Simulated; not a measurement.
# C₃H₁₁AlO: single points with varied inputs

How do the results and run time of C₃H₁₁AlO respond when the settings are drawn wide?

Program: an electronic-structure code, Gaussian basis. Level of theory: the settings change from run to run. These are calculated values, not measurements.

**1. The relaxed structure**

The geometry comes from an earlier relaxation with PBE0-D4 in a triple-zeta def2 set; it is a stationary point, not always the lowest conformer.

SMILES `[CH3][Al-]([CH3])([CH3])[OH2+]`, 16 atoms, charge 0, spin multiplicity 1.

Atoms are counted from 1 here; the program's logs count them from 0.

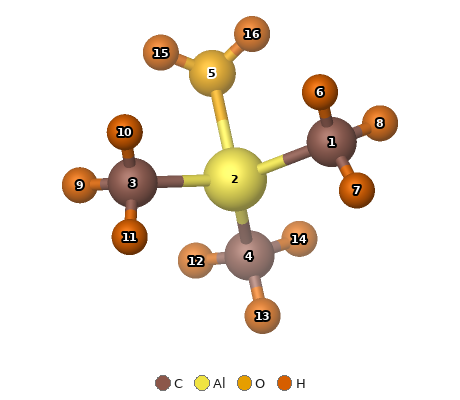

The geometry (carbon brown, aluminium yellow, oxygen amber, hydrogen orange); atoms are numbered from 1 in the order of the file.

**2. revPBE0/def2-mTZVP**

This run has charge +1, multiplicity 2, atoms shaken by 0.08 Å, a point charge of 0.50 e beside it, D3(BJ) dispersion.

in.yaml reads:

```yaml
crystal:
  periodic: [false, false, false]
  atoms:
    - {symbol: C, position_ang: [-0.782956, 0.778014, -1.698174]}
    - {symbol: Al, position_ang: [0.017592, -0.117331, -0.162217]}
    - {symbol: C, position_ang: [1.795566, 0.701309, 0.722566]}
    - {symbol: C, position_ang: [-0.308079, -2.066631, 0.184062]}
    - {symbol: O, position_ang: [-1.268989, 0.821196, 1.285192]}
    - {symbol: H, position_ang: [-0.554642, 1.755572, -1.679309]}
    - {symbol: H, position_ang: [0.071729, 0.306964, -2.625892]}
    - {symbol: H, position_ang: [-1.711662, 0.473938, -1.923671]}
    - {symbol: H, position_ang: [1.863233, 0.369021, 1.862449]}
    - {symbol: H, position_ang: [1.637442, 1.821792, 0.660263]}
    - {symbol: H, position_ang: [2.724864, 0.410912, 0.111693]}
    - {symbol: H, position_ang: [-0.001211, -2.382159, 1.221535]}
    - {symbol: H, position_ang: [0.506688, -2.643672, -0.599481]}
    - {symbol: H, position_ang: [-1.181339, -2.205875, -0.093084]}
    - {symbol: H, position_ang: [-0.943181, 1.168290, 1.815857]}
    - {symbol: H, position_ang: [-1.720763, 1.038807, 0.914353]}
basis:
  gaussian: {orbitals: def2-mTZVP, point_charges: [{charge: 0.50, position_ang: [5.999, 0.581, 0.166]}]}
total_charge: 1
magnetization: {spin_polarized: true, initial_magnetization: 1}
hamiltonian: {xc: {name: revPBE0}, dispersion: d3bj}
output: {forces: true}
```

On the command line:

```
dft run in.yaml --threads 4 --pin off --events-out ev --progress --plain --max-ram 11315MiB
```

Output, cut to the lines that bear on the results:

```text
Functional definition: revPBE0
  name "revPBE0"
  cite "Zhang & Yang, Phys. Rev. Lett. 80, 890 (1998) doi:10.1103/PhysRevLett.80.890"
  cite "Adamo & Barone, J. Chem. Phys. 110, 6158 (1999) doi:10.1063/1.478522"
  cite "Perdew, Burke & Ernzerhof, Phys. Rev. Lett. 77, 3865 (1996) doi:10.1103/PhysRevLett.77.3865"
[...]
1328 factors; integrals over basis functions are off by at most 1.2e-3 eV
[...]
mean field -11910.85098284 eV, -437.7157001546 hartree, gradient 1.1e-5 eV, S^2 0.762537; 3 other end points of the search recorded, 0 dependent functions left out
[...]
reference -11910.85102749 eV, -437.7157017954 hartree; 25, 24 occupied and 111, 112 virtual orbitals, 1328 factors
Total energy: -11911.48026719 eV, -437.7388259278 hartree
Atom 0 at    -0.782956     0.778014    -1.698174 Å, force     5.907516    -4.730407    -1.137471 eV/Å
Atom 1 at     0.017592    -0.117331    -0.162217 Å, force     0.138961     1.950064     0.327414 eV/Å
Atom 2 at     1.795566     0.701309     0.722566 Å, force     0.925536    -0.459394     1.444816 eV/Å
Atom 3 at    -0.308079    -2.066631     0.184062 Å, force    11.862555    -1.954177     1.716653 eV/Å
Atom 4 at    -1.268989     0.821196     1.285192 Å, force    34.755694   -41.255523    14.061555 eV/Å
Atom 5 at    -0.554642     1.755572    -1.679309 Å, force     0.270974     3.792081    -0.056718 eV/Å
Atom 6 at     0.071729     0.306964    -2.625892 Å, force    -2.700375     1.270056     2.375005 eV/Å
Atom 7 at    -1.711662     0.473938    -1.923671 Å, force    -3.430789    -0.677674    -1.336912 eV/Å
Atom 8 at     1.863233     0.369021     1.862449 Å, force     0.010725     0.590106    -2.520184 eV/Å
Atom 9 at     1.637442     1.821792     0.660263 Å, force    -0.135460    -1.184820    -0.094239 eV/Å
Atom 10 at     2.724864     0.410912     0.111693 Å, force    -1.483293     0.207446     0.975113 eV/Å
Atom 11 at    -0.001211    -2.382159     1.221535 Å, force    -0.647156     0.569105    -0.997142 eV/Å
Atom 12 at     0.506688    -2.643672    -0.599481 Å, force    -2.272583     1.839666     2.007819 eV/Å
Atom 13 at    -1.181339    -2.205875    -0.093084 Å, force    -8.760576    -1.146338    -2.504391 eV/Å
Atom 14 at    -0.943181     1.168290     1.815857 Å, force    14.358617    16.714764    24.708780 eV/Å
Atom 15 at    -1.720763     1.038807     0.914353 Å, force   -48.982623    24.455673   -38.973164 eV/Å
Dipole moment:    -0.152709    -0.113273     0.365838 e Å
```

Wall time 6.5 s (4 threads of Arm Neoverse V1, shared host); peak memory 0.46 GiB.

Largest force 67.203 eV/Å, ⟨S²⟩ 0.763.

**3. BHLYP/pcseg-2**

Options: charge +1, multiplicity 2.

in.yaml reads:

```yaml
crystal:
  periodic: [false, false, false]
  atoms:
    - {symbol: C, position_ang: [-0.625974, 0.726214, -1.711968]}
    - {symbol: Al, position_ang: [0.085110, -0.142633, -0.082251]}
    - {symbol: C, position_ang: [1.692355, 0.650692, 0.756722]}
    - {symbol: C, position_ang: [-0.214923, -2.073503, 0.139271]}
    - {symbol: O, position_ang: [-1.276772, 0.673984, 1.223674]}
    - {symbol: H, position_ang: [-0.575030, 1.821124, -1.680880]}
    - {symbol: H, position_ang: [-0.049438, 0.422091, -2.593086]}
    - {symbol: H, position_ang: [-1.665248, 0.448760, -1.926771]}
    - {symbol: H, position_ang: [1.834148, 0.332171, 1.796717]}
    - {symbol: H, position_ang: [1.696619, 1.747160, 0.742459]}
    - {symbol: H, position_ang: [2.598190, 0.338631, 0.224443]}
    - {symbol: H, position_ang: [-0.023889, -2.410532, 1.163568]}
    - {symbol: H, position_ang: [0.449292, -2.654777, -0.510522]}
    - {symbol: H, position_ang: [-1.238279, -2.368282, -0.116043]}
    - {symbol: H, position_ang: [-0.820296, 1.221008, 1.872730]}
    - {symbol: H, position_ang: [-1.888766, 1.245192, 0.746136]}
basis:
  gaussian: {orbitals: pcseg-2}
total_charge: 1
magnetization: {spin_polarized: true, initial_magnetization: 1}
hamiltonian: {xc: {name: BHLYP}}
output: {forces: true}
```

Launched as before.

Output, cut to the lines that bear on the results:

```text
Functional definition: BHLYP
  name "BHLYP"
  cite "Becke, J. Chem. Phys. 98, 1372 (1993) doi:10.1063/1.464304"
  cite "Becke, Phys. Rev. A 38, 3098 (1988) doi:10.1103/PhysRevA.38.3098"
  cite "Lee, Yang & Parr, Phys. Rev. B 37, 785 (1988) doi:10.1103/PhysRevB.37.785"
[...]
1605 factors; their error is unknown
[...]
mean field -11926.09955671 eV, -438.2760749085 hartree, gradient 9.1e-6 eV, S^2 0.762464; 2 other end points of the search recorded, 0 dependent functions left out
[...]
reference -11926.09977160 eV, -438.2760828056 hartree; 25, 24 occupied and 283, 284 virtual orbitals, 1605 factors
Total energy: -11926.09977160 eV, -438.2760828056 hartree
Atom 0 at    -0.625974     0.726214    -1.711968 Å, force    -0.634572    -0.605261    -1.046661 eV/Å
Atom 1 at     0.085110    -0.142633    -0.082251 Å, force    -0.001226     3.366535     0.191830 eV/Å
[...]
Atom 6 at    -0.049438     0.422091    -2.593086 Å, force    -0.114237    -0.019485     0.360391 eV/Å
Atom 7 at    -1.665248     0.448760    -1.926771 Å, force     0.366539     0.098449     0.079359 eV/Å
Atom 8 at     1.834148     0.332171     1.796717 Å, force    -0.046178     0.118636    -0.364023 eV/Å
Atom 9 at     1.696619     1.747160     0.742459 Å, force    -0.498983    -0.330892    -0.204068 eV/Å
Atom 10 at     2.598190     0.338631     0.224443 Å, force    -0.358459    -0.004742     0.099257 eV/Å
Atom 11 at    -0.023889    -2.410532     1.163568 Å, force     0.158272     1.011779    -0.068120 eV/Å
Atom 12 at     0.449292    -2.654777    -0.510522 Å, force     0.123997     0.913688    -0.088263 eV/Å
Atom 13 at    -1.238279    -2.368282    -0.116043 Å, force     0.114704     1.001211    -0.117051 eV/Å
Atom 14 at    -0.820296     1.221008     1.872730 Å, force    -0.367611    -0.235123    -0.076306 eV/Å
Atom 15 at    -1.888766     1.245192     0.746136 Å, force     0.050865    -0.243373     0.370742 eV/Å
Dipole moment:    -0.320367    -0.135414     0.278282 e Å
```

Wall time 25 s (4 threads of Arm Neoverse V1, shared host); peak memory 1.6 GiB.

Largest force 4.360 eV/Å, ⟨S²⟩ 0.762.

**4. PBE0-DH/def2-mTZVP**

This run has a grid of angular degree 47.

in.yaml, as its differences from that of step 3:

```diff
@@ -20,6 +20,4 @@
 basis:
-  gaussian: {orbitals: pcseg-2}
-total_charge: 1
-magnetization: {spin_polarized: true, initial_magnetization: 1}
-hamiltonian: {xc: {name: BHLYP}}
+  gaussian: {orbitals: def2-mTZVP, final_grid: {core_spheres: 20, valence_spheres: 16, degree: 47}}
+hamiltonian: {xc: {name: PBE0-DH}}
 output: {forces: true}
```

The command is unchanged.

Output, cut to the lines that bear on the results:

```text
Functional definition: PBE0-DH
  name "PBE0-DH"
  cite "Brémond & Adamo, J. Chem. Phys. 135, 024106 (2011) doi:10.1063/1.3604569"
  cite "Perdew, Burke & Ernzerhof, Phys. Rev. Lett. 77, 3865 (1996) doi:10.1103/PhysRevLett.77.3865"
[...]
1328 factors; integrals over basis functions are off by at most 1.2e-3 eV
[...]
mean field -11923.85556314 eV, -438.1936096656 hartree, gradient 2.5e-6 eV, S^2 0.000000; 0 other end points of the search recorded, 0 dependent functions left out
9 core orbitals not correlated: weight in the atoms' cores, before any rotation towards them, 1.000 or more for the frozen orbitals, at most 0.000 for the correlated occupied ones
reference -11923.85558725 eV, -438.1936105519 hartree; 16, 16 occupied and 111, 111 virtual orbitals, 1328 factors
second order -22.89522997 eV of doubles, -0.00000000 eV of singles
[...]
Atom 6 at    -0.049438     0.422091    -2.593086 Å, force    -0.086346     0.054411     0.076401 eV/Å
Atom 7 at    -1.665248     0.448760    -1.926771 Å, force     0.109841     0.046011    -0.008341 eV/Å
Atom 8 at     1.834148     0.332171     1.796717 Å, force     0.016359     0.049411    -0.107549 eV/Å
Atom 9 at     1.696619     1.747160     0.742459 Å, force     0.026200    -0.116662     0.011533 eV/Å
Atom 10 at     2.598190     0.338631     0.224443 Å, force    -0.079997     0.053652     0.083482 eV/Å
Atom 11 at    -0.023889    -2.410532     1.163568 Å, force    -0.029592     0.003310    -0.119068 eV/Å
Atom 12 at     0.449292    -2.654777    -0.510522 Å, force    -0.086262     0.032298     0.083222 eV/Å
Atom 13 at    -1.238279    -2.368282    -0.116043 Å, force     0.117364    -0.002033     0.035697 eV/Å
Atom 14 at    -0.820296     1.221008     1.872730 Å, force    -0.082511     0.022456    -0.084174 eV/Å
Atom 15 at    -1.888766     1.245192     0.746136 Å, force     0.080791     0.019207     0.087010 eV/Å
Dipole moment:    -0.438286     0.567442     0.426839 e Å
```

It took 11 s on 4 threads of Arm Neoverse V1, shared host; peak memory 0.52 GiB.

Largest force 0.127 eV/Å, dipole 4.01 D.

**5. PBEsol/def2-mTZVPP**

Set apart from the defaults: high accuracy.

in.yaml, as its differences from that of step 4:

```diff
@@ -20,4 +20,5 @@
 basis:
-  gaussian: {orbitals: def2-mTZVP, final_grid: {core_spheres: 20, valence_spheres: 16, degree: 47}}
-hamiltonian: {xc: {name: PBE0-DH}}
+  gaussian: {orbitals: def2-mTZVPP}
+hamiltonian: {xc: {name: PBEsol}}
+accuracy: high
 output: {forces: true}
```

Same command.

Output, cut to the lines that bear on the results:

```text
Functional definition: PBEsol
  name "PBEsol"
  cite "Perdew et al., Phys. Rev. Lett. 100, 136406 (2008) doi:10.1103/PhysRevLett.100.136406"
  cite "Perdew, Burke & Ernzerhof, Phys. Rev. Lett. 77, 3865 (1996) doi:10.1103/PhysRevLett.77.3865"
  parent pbesol
[...]
3637 factors; integrals over basis functions are off by at most 1.5e-7 eV
[...]
mean field -11891.73641262 eV, -437.0132526554 hartree, gradient 2.6e-8 eV, S^2 0.000000; 0 other end points of the search recorded, 0 dependent functions left out
[...]
reference -11891.73641712 eV, -437.0132528208 hartree; 25, 25 occupied and 133, 133 virtual orbitals, 3637 factors
Total energy: -11891.73641712 eV, -437.0132528208 hartree
Atom 0 at    -0.625974     0.726214    -1.711968 Å, force     0.037706    -0.078873     0.242337 eV/Å
Atom 1 at     0.085110    -0.142633    -0.082251 Å, force     0.071862    -0.015330    -0.068356 eV/Å
[...]
Atom 6 at    -0.049438     0.422091    -2.593086 Å, force     0.166813    -0.090764    -0.260668 eV/Å
Atom 7 at    -1.665248     0.448760    -1.926771 Å, force    -0.303459    -0.091974    -0.080416 eV/Å
Atom 8 at     1.834148     0.332171     1.796717 Å, force     0.058581    -0.104526     0.304460 eV/Å
Atom 9 at     1.696619     1.747160     0.742459 Å, force     0.010744     0.323640    -0.018269 eV/Å
Atom 10 at     2.598190     0.338631     0.224443 Å, force     0.267687    -0.093324    -0.153762 eV/Å
Atom 11 at    -0.023889    -2.410532     1.163568 Å, force     0.061224    -0.105122     0.305823 eV/Å
Atom 12 at     0.449292    -2.654777    -0.510522 Å, force     0.195841    -0.166419    -0.191238 eV/Å
Atom 13 at    -1.238279    -2.368282    -0.116043 Å, force    -0.305244    -0.092652    -0.080775 eV/Å
Atom 14 at    -0.820296     1.221008     1.872730 Å, force     0.319217     0.398477     0.415120 eV/Å
Atom 15 at    -1.888766     1.245192     0.746136 Å, force    -0.388312     0.414937    -0.331493 eV/Å
Dipole moment:    -0.430745     0.548633     0.419219 e Å
```

Wall time 7.5 s (4 threads of Arm Neoverse V1, shared host); peak memory 0.68 GiB.

Largest force 0.786 eV/Å, dipole 3.91 D.

**6. wB97M-V/ANO-RCC-VTZP**

in.yaml, as its differences from that of step 5:

```diff
@@ -20,5 +20,4 @@
 basis:
-  gaussian: {orbitals: def2-mTZVPP}
-hamiltonian: {xc: {name: PBEsol}}
-accuracy: high
+  gaussian: {orbitals: ANO-RCC-VTZP}
+hamiltonian: {xc: {name: wB97M-V}}
 output: {forces: true}
```

Launched as before.

Output, cut to the lines that bear on the results:

```text
Functional definition: wB97M-V
  name "wB97M-V"
  cite "Mardirossian & Head-Gordon, J. Chem. Phys. 144, 214110 (2016) doi:10.1063/1.4952647"
  cite "Becke, J. Chem. Phys. 107, 8554 (1997) doi:10.1063/1.475007"
  cite "Vydrov & Van Voorhis, J. Chem. Phys. 133, 244103 (2010) doi:10.1063/1.3521275"
  # Of w^i u^j: cxij and so on, Table III.
[...]
  gx(w, u) = 1 - cx + cx01*u + cx10*w
  gss(w, u) = css00 + css04*u^4 + css10*w + css20*w^2 + css43*w^4*u^3
  gos(w, u) = cos00 + cos10*w + (cos20 + cos21*u)*w^2 + (cos60 + cos61*u)*w^6
[...]
      + integral(e_c_pw_mod_opposite_spin*gos(b97_w_opposite, b97_u_opposite)) + vv10(b, c)
1885 factors; their error is unknown
584 factors; integrals over basis functions are off by at most 5.0e-6 eV
[...]
Atom 6 at    -0.049438     0.422091    -2.593086 Å, force    -0.045739     0.024252     0.064545 eV/Å
Atom 7 at    -1.665248     0.448760    -1.926771 Å, force     0.070109     0.021181     0.018216 eV/Å
Atom 8 at     1.834148     0.332171     1.796717 Å, force    -0.013217     0.024166    -0.070459 eV/Å
Atom 9 at     1.696619     1.747160     0.742459 Å, force    -0.003326    -0.074888     0.002960 eV/Å
Atom 10 at     2.598190     0.338631     0.224443 Å, force    -0.066475     0.024614     0.042577 eV/Å
Atom 11 at    -0.023889    -2.410532     1.163568 Å, force    -0.014446     0.022186    -0.072976 eV/Å
Atom 12 at     0.449292    -2.654777    -0.510522 Å, force    -0.048853     0.041571     0.047994 eV/Å
Atom 13 at    -1.238279    -2.368282    -0.116043 Å, force     0.072793     0.019076     0.018709 eV/Å
Atom 14 at    -0.820296     1.221008     1.872730 Å, force    -0.029908     0.014234     0.004170 eV/Å
Atom 15 at    -1.888766     1.245192     0.746136 Å, force    -0.004926     0.013835     0.029841 eV/Å
Dipole moment:    -0.429343     0.555015     0.418126 e Å
```

It took 37 s on 4 threads of Arm Neoverse V1, shared host; peak memory 2 GiB.

Largest force 0.114 eV/Å, dipole 3.92 D.

**7. CAM-B3LYP/def2-mTZVPP**

Set apart from the defaults: atoms shaken by 0.08 Å.

in.yaml reads:

```yaml
crystal:
  periodic: [false, false, false]
  atoms:
    - {symbol: C, position_ang: [-0.678219, 0.765233, -1.675535]}
    - {symbol: Al, position_ang: [0.260643, -0.132312, -0.107113]}
    - {symbol: C, position_ang: [1.632995, 0.715133, 0.672642]}
    - {symbol: C, position_ang: [-0.217889, -2.071915, 0.110778]}
    - {symbol: O, position_ang: [-1.359779, 0.777512, 1.184758]}
    - {symbol: H, position_ang: [-0.638520, 1.961254, -1.755735]}
    - {symbol: H, position_ang: [0.084844, 0.448013, -2.477241]}
    - {symbol: H, position_ang: [-1.574602, 0.410614, -1.840871]}
    - {symbol: H, position_ang: [1.720166, 0.436851, 1.681422]}
    - {symbol: H, position_ang: [1.842515, 1.662738, 0.773812]}
    - {symbol: H, position_ang: [2.702093, 0.159396, 0.341231]}
    - {symbol: H, position_ang: [-0.071952, -2.400271, 1.094053]}
    - {symbol: H, position_ang: [0.595978, -2.657159, -0.534791]}
    - {symbol: H, position_ang: [-1.296211, -2.316160, -0.150924]}
    - {symbol: H, position_ang: [-0.893281, 1.078979, 1.844803]}
    - {symbol: H, position_ang: [-1.935175, 1.235995, 0.699445]}
basis:
  gaussian: {orbitals: def2-mTZVPP}
hamiltonian: {xc: {name: CAM-B3LYP}}
output: {forces: true}
```

Same command.

Output, cut to the lines that bear on the results:

```text
Functional definition: CAM-B3LYP
  name "CAM-B3LYP"
  cite "Yanai, Tew & Handy, Chem. Phys. Lett. 393, 51 (2004) doi:10.1016/j.cplett.2004.06.011"
  cite "Iikura, Tsuneda, Yanai & Hirao, J. Chem. Phys. 115, 3540 (2001) doi:10.1063/1.1383587"
  cite "Becke, Phys. Rev. A 38, 3098 (1988) doi:10.1103/PhysRevA.38.3098"
  cite "Lee, Yang & Parr, Phys. Rev. B 37, 785 (1988) doi:10.1103/PhysRevB.37.785"
  cite "Vosko, Wilk & Nusair, Can. J. Phys. 58, 1200 (1980) doi:10.1139/p80-159"
[...]
  # Exact exchange under (alpha + beta erf(omega r))/r, Becke's under what is left of 1/r.
[...]
1465 factors; integrals over basis functions are off by at most 1.3e-3 eV
443 factors; integrals over basis functions are off by at most 1.0e-5 eV
[...]
mean field -11932.43106695 eV, -438.5087536180 hartree, gradient 8.3e-5 eV, S^2 0.000000; 0 other end points of the search recorded, 0 dependent functions left out
[...]
Atom 6 at     0.084844     0.448013    -2.477241 Å, force    -1.452817     0.332039     0.489761 eV/Å
Atom 7 at    -1.574602     0.410614    -1.840871 Å, force    -4.730490    -1.816927    -1.319595 eV/Å
Atom 8 at     1.720166     0.436851     1.681422 Å, force    -0.285293    -0.920475     1.959302 eV/Å
Atom 9 at     1.842515     1.662738     0.773812 Å, force     0.900121     5.464106    -0.490671 eV/Å
Atom 10 at     2.702093     0.159396     0.341231 Å, force    -2.595640     1.547384     0.366532 eV/Å
Atom 11 at    -0.071952    -2.400271     1.094053 Å, force     0.292910    -0.585296     1.658862 eV/Å
Atom 12 at     0.595978    -2.657159    -0.534791 Å, force    -2.081926     0.816218     1.087545 eV/Å
Atom 13 at    -1.296211    -2.316160    -0.150924 Å, force     1.495986     0.192221    -0.133594 eV/Å
Atom 14 at    -0.893281     1.078979     1.844803 Å, force     3.108273     3.590470     5.460995 eV/Å
Atom 15 at    -1.935175     1.235995     0.699445 Å, force    -3.180004     3.589223    -2.447489 eV/Å
Dipole moment:    -0.091553     0.386327     0.520163 e Å
```

Run time: 3.1 s. Hardware: 4 threads of Arm Neoverse V1, shared host; peak memory 0.44 GiB.

Largest force 7.857 eV/Å, dipole 3.14 D.

**8. LC-wPBE/def2-mTZVP**

Set apart from the defaults: charge +1, multiplicity 2.

in.yaml reads:

```yaml
crystal:
  periodic: [false, false, false]
  atoms:
    - {symbol: C, position_ang: [-0.625974, 0.726214, -1.711968]}
    - {symbol: Al, position_ang: [0.085110, -0.142633, -0.082251]}
    - {symbol: C, position_ang: [1.692355, 0.650692, 0.756722]}
    - {symbol: C, position_ang: [-0.214923, -2.073503, 0.139271]}
    - {symbol: O, position_ang: [-1.276772, 0.673984, 1.223674]}
    - {symbol: H, position_ang: [-0.575030, 1.821124, -1.680880]}
    - {symbol: H, position_ang: [-0.049438, 0.422091, -2.593086]}
    - {symbol: H, position_ang: [-1.665248, 0.448760, -1.926771]}
    - {symbol: H, position_ang: [1.834148, 0.332171, 1.796717]}
    - {symbol: H, position_ang: [1.696619, 1.747160, 0.742459]}
    - {symbol: H, position_ang: [2.598190, 0.338631, 0.224443]}
    - {symbol: H, position_ang: [-0.023889, -2.410532, 1.163568]}
    - {symbol: H, position_ang: [0.449292, -2.654777, -0.510522]}
    - {symbol: H, position_ang: [-1.238279, -2.368282, -0.116043]}
    - {symbol: H, position_ang: [-0.820296, 1.221008, 1.872730]}
    - {symbol: H, position_ang: [-1.888766, 1.245192, 0.746136]}
basis:
  gaussian: {orbitals: def2-mTZVP}
total_charge: 1
magnetization: {spin_polarized: true, initial_magnetization: 1}
hamiltonian: {xc: {name: LC-wPBE}}
output: {forces: true}
```

Launched as before.

Output, cut to the lines that bear on the results:

```text
Functional definition: LC-wPBE
  name "LC-wPBE"
  cite "Vydrov & Scuseria, J. Chem. Phys. 125, 234109 (2006) doi:10.1063/1.2409292"
  cite "Heyd & Scuseria, J. Chem. Phys. 120, 7274 (2004) doi:10.1063/1.1668634"
  cite "Ernzerhof & Perdew, J. Chem. Phys. 109, 3313 (1998) doi:10.1063/1.476928"
  cite "Perdew, Burke & Ernzerhof, Phys. Rev. Lett. 77, 3865 (1996) doi:10.1103/PhysRevLett.77.3865"
  parent pbe
[...]
1419 factors; their error is unknown
512 factors; integrals over basis functions are off by at most 1.4e-5 eV
[...]
mean field -11922.93090900 eV, -438.1596292529 hartree, gradient 9.7e-7 eV, S^2 0.761932; 2 other end points of the search recorded, 0 dependent functions left out
[...]
reference -11922.93090901 eV, -438.1596292532 hartree; 25, 24 occupied and 111, 112 virtual orbitals, 1419 factors
Total energy: -11922.93090901 eV, -438.1596292532 hartree
[...]
Atom 6 at    -0.049438     0.422091    -2.593086 Å, force    -0.038745    -0.029052     0.132696 eV/Å
Atom 7 at    -1.665248     0.448760    -1.926771 Å, force     0.139777     0.076478    -0.036405 eV/Å
Atom 8 at     1.834148     0.332171     1.796717 Å, force     0.050446     0.082523    -0.132718 eV/Å
Atom 9 at     1.696619     1.747160     0.742459 Å, force    -0.440246    -0.119909    -0.192720 eV/Å
Atom 10 at     2.598190     0.338631     0.224443 Å, force    -0.131701    -0.023145     0.033117 eV/Å
Atom 11 at    -0.023889    -2.410532     1.163568 Å, force     0.202955     0.909534     0.167992 eV/Å
Atom 12 at     0.449292    -2.654777    -0.510522 Å, force     0.267747     0.757724    -0.229320 eV/Å
Atom 13 at    -1.238279    -2.368282    -0.116043 Å, force    -0.123806     0.914123    -0.178219 eV/Å
Atom 14 at    -0.820296     1.221008     1.872730 Å, force    -0.008244     0.191775     0.336876 eV/Å
Atom 15 at    -1.888766     1.245192     0.746136 Å, force    -0.332306     0.200785    -0.002572 eV/Å
Dipole moment:    -0.338608    -0.168886     0.302130 e Å
```

Wall time 12 s (4 threads of Arm Neoverse V1, shared host); peak memory 0.5 GiB.

Largest force 4.116 eV/Å, ⟨S²⟩ 0.762.

(Part 1 of 2 ends here.)
